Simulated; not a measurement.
# CH₇BFPSi: a spread of methods and bases, part 2 of 2

Gaussian basis; the settings change from run to run. The steps go on from the part before.

## Step 9: revPBE0/6-31++G**

Options: a grid of angular degree 47, a point charge of 2.00 e beside it, D3(BJ) with three-body dispersion, the search for lower states set to full.

File in.yaml:

```yaml
crystal:
  periodic: [false, false, false]
  atoms:
    - {symbol: B, position_ang: [-1.023343, 1.654377, 1.346053]}
    - {symbol: P, position_ang: [0.620775, 0.818041, 1.374062]}
    - {symbol: Si, position_ang: [0.889388, 0.032663, -0.693524]}
    - {symbol: C, position_ang: [-0.056814, -1.523119, -1.041702]}
    - {symbol: F, position_ang: [2.445279, -0.285791, -0.921472]}
    - {symbol: H, position_ang: [-1.270023, 2.389977, 0.438120]}
    - {symbol: H, position_ang: [-1.767244, 1.558624, 2.273511]}
    - {symbol: H, position_ang: [0.480604, -0.321576, 2.196441]}
    - {symbol: H, position_ang: [0.520611, 1.150606, -1.595315]}
    - {symbol: H, position_ang: [0.170497, -1.891149, -2.045490]}
    - {symbol: H, position_ang: [-1.130487, -1.332768, -0.974075]}
    - {symbol: H, position_ang: [0.197754, -2.304987, -0.322708]}
basis:
  gaussian: {orbitals: "6-31++G**", final_grid: {core_spheres: 20, valence_spheres: 16, degree: 47}, point_charges: [{charge: 2.00, position_ang: [7.210, -0.731, 0.534]}]}
hamiltonian: {xc: {name: revPBE0}, dispersion: d3bjatm}
scf: {lower_state_search: full}
output: {forces: true}
```

The run is started by

```console
$ dft run in.yaml --threads 4 --pin off --events-out ev --progress --plain --max-ram 10444MiB
```

The program printed:

```text
Functional definition: revPBE0
  name "revPBE0"
  cite "Zhang & Yang, Phys. Rev. Lett. 80, 890 (1998) doi:10.1103/PhysRevLett.80.890"
  cite "Adamo & Barone, J. Chem. Phys. 110, 6158 (1999) doi:10.1063/1.478522"
  cite "Perdew, Burke & Ernzerhof, Phys. Rev. Lett. 77, 3865 (1996) doi:10.1103/PhysRevLett.77.3865"
  parameter a = 0.25
  parameter kappa = 1.245
  parameter beta = 0.06672455060314922
  exchange = (1 - a)*pbe_x(kappa = kappa, mu = beta*pi^2/3) + a*exact_x
  correlation = pbe_c(beta = beta)
1273 factors; integrals over basis functions are off by at most 1.3e-3 eV
mean field evaluation 1: about -21699.6905 eV, gradient 5.8e1 eV
mean field evaluation 2: about -21699.9364 eV, gradient 5.8e1 eV
mean field evaluation 4: about -21707.1805 eV, gradient 7.3e0 eV
mean field evaluation 8: about -21707.2884 eV, gradient 5.8e-1 eV
mean field evaluation 16: about -21707.2894 eV, gradient 1.2e-4 eV
mean field -21707.28935407 eV, -797.7281700329 hartree, gradient 4.0e-5 eV, S^2 0.000000; 0 other end points of the search recorded, 0 dependent functions left out
the calculation of the forces begins
reference -21707.28945343 eV, -797.7281736844 hartree; 28, 28 occupied and 117, 117 virtual orbitals, 1273 factors
Total energy: -21707.88911703 eV, -797.7502109153 hartree
Atom 0 at    -1.023343     1.654377     1.346053 Å, force    -0.492251     0.376439     0.013676 eV/Å
Atom 1 at     0.620775     0.818041     1.374062 Å, force     0.582513    -0.178543     0.121995 eV/Å
Atom 2 at     0.889388     0.032663    -0.693524 Å, force    -2.089063     0.518962     0.207244 eV/Å
Atom 3 at    -0.056814    -1.523119    -1.041702 Å, force     0.140639    -0.080978    -0.035020 eV/Å
Atom 4 at     2.445279    -0.285791    -0.921472 Å, force     2.031956    -0.372042    -0.164248 eV/Å
Atom 5 at    -1.270023     2.389977     0.438120 Å, force     0.014716    -0.041603    -0.031922 eV/Å
Atom 6 at    -1.767244     1.558624     2.273511 Å, force     0.052645    -0.047778    -0.007044 eV/Å
Atom 7 at     0.480604    -0.321576     2.196441 Å, force    -0.026619    -0.074721    -0.027416 eV/Å
Atom 8 at     0.520611     1.150606    -1.595315 Å, force     0.123318    -0.009076    -0.000882 eV/Å
Atom 9 at     0.170497    -1.891149    -2.045490 Å, force    -0.047956    -0.052912    -0.084487 eV/Å
Atom 10 at    -1.130487    -1.332768    -0.974075 Å, force    -0.054845     0.005642     0.001839 eV/Å
Atom 11 at     0.197754    -2.304987    -0.322708 Å, force    -0.046090    -0.092134     0.058511 eV/Å
Dipole moment:    -0.777651    -0.195089    -0.064484 e Å
```

Wall time 3.7 s (4 threads of Intel Xeon at 2.60GHz, shared host); peak memory 0.4 GiB.

Largest force 2.163 eV/Å, dipole 3.86 D.

## Step 10: SVWN5/cc-pVTZ

Set apart from the defaults: a point charge of 1.00 e beside it.

in.yaml: that of step 9 with these lines changed.

```diff
@@ -16,5 +16,3 @@
 basis:
-  gaussian: {orbitals: "6-31++G**", final_grid: {core_spheres: 20, valence_spheres: 16, degree: 47}, point_charges: [{charge: 2.00, position_ang: [7.210, -0.731, 0.534]}]}
-hamiltonian: {xc: {name: revPBE0}, dispersion: d3bjatm}
-scf: {lower_state_search: full}
-output: {forces: true}
+  gaussian: {orbitals: cc-pVTZ, point_charges: [{charge: 1.00, position_ang: [5.642, 0.872, 0.300]}]}
+hamiltonian: {xc: {name: SVWN5}}
```

Launched as before.

The program printed:

```text
Functional definition: SVWN5
  name "SVWN5"
  cite "Dirac, Proc. Camb. Phil. Soc. 26, 376 (1930) doi:10.1017/S0305004100016108"
  cite "Slater, Phys. Rev. 81, 385 (1951) doi:10.1103/PhysRev.81.385"
  cite "Vosko, Wilk & Nusair, Can. J. Phys. 58, 1200 (1980) doi:10.1139/p80-159"
  exchange = slater_x
  correlation = vwn5_c
1482 factors; their error is unknown
mean field evaluation 1: about -21601.7231 eV, gradient 7.3e1 eV
mean field evaluation 2: about -21585.3881 eV, gradient 1.1e2 eV
mean field evaluation 4: about -21613.2511 eV, gradient 9.6e0 eV
mean field evaluation 8: about -21613.4838 eV, gradient 2.3e-1 eV
mean field evaluation 16: about -21613.4290 eV, gradient 3.9e-4 eV
mean field -21613.42903341 eV, -794.2788668694 hartree, gradient 3.1e-5 eV, S^2 0.000000; 0 other end points of the search recorded, 0 dependent functions left out
reference -21613.42907650 eV, -794.2788684531 hartree; 28, 28 occupied and 228, 228 virtual orbitals, 1482 factors
Total energy: -21613.42907650 eV, -794.2788684531 hartree
```

Run time: 1.4 s. Hardware: 4 threads of Intel Xeon at 2.60GHz, shared host; peak memory 0.34 GiB.

## Step 11: All runs side by side

```
                level  charge  multiplicity               geometry  functions  energy (eV)   time
    CAM-B3LYP/cc-pVTZ       0             1                relaxed        256   -21713.685  5.5 s
      r2SCAN0/cc-pVDZ       0             1                 shaken        113   -21707.240  2.6 s
CAM-B3LYP/aug-cc-pVTZ       1             2                relaxed        399   -21704.240   23 s
           wB97/6-31G       0             1  relaxed, point charge         67   -21707.456  1.6 s
  rPW86-PBE/6-31++G**       0             1                 scaled        145   -21734.849  2.6 s
    SPW92/def2-mTZVPP       0             1                relaxed        151   -21612.231  0.9 s
    wB97/ANO-RCC-VTZP       0             1                 shaken        256   -21756.113   20 s
    revPBE0/6-31++G**       0             1  relaxed, point charge        145   -21707.889  3.7 s
        SVWN5/cc-pVTZ       0             1  relaxed, point charge        256   -21613.429  1.4 s
```

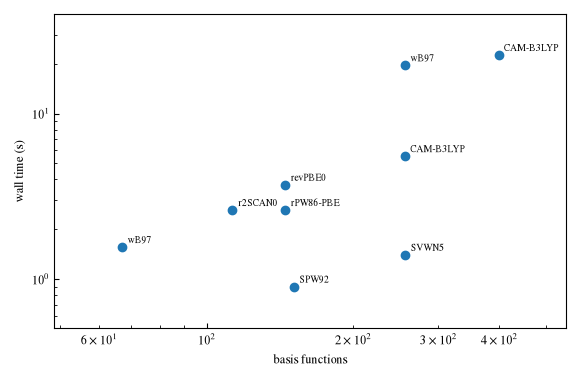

Wall time against the number of basis functions (shared host).

## Step 12: Summary of results

What follows sums up all 2 parts.

```
                                         quantity                        value
                                             runs                            9
                                         quickest     SPW92/def2-mTZVPP, 0.9 s
                                          slowest  CAM-B3LYP/aug-cc-pVTZ, 23 s
spread of total energies, same state and geometry                     101.5 eV
```

What this shows: CAM-B3LYP/aug-cc-pVTZ took 25 times as long as SPW92/def2-mTZVPP. The jobs differ in tasks and options as well as level. The totals spread over 101 eV; they can't be compared across methods or bases. At the PBE0-D4/def2-TZVP geometry and in the same state, the sound runs without point charges leave forces up to 0.29 eV/Å (CAM-B3LYP/cc-pVTZ), against 6.5 eV/Å where the atoms were moved.
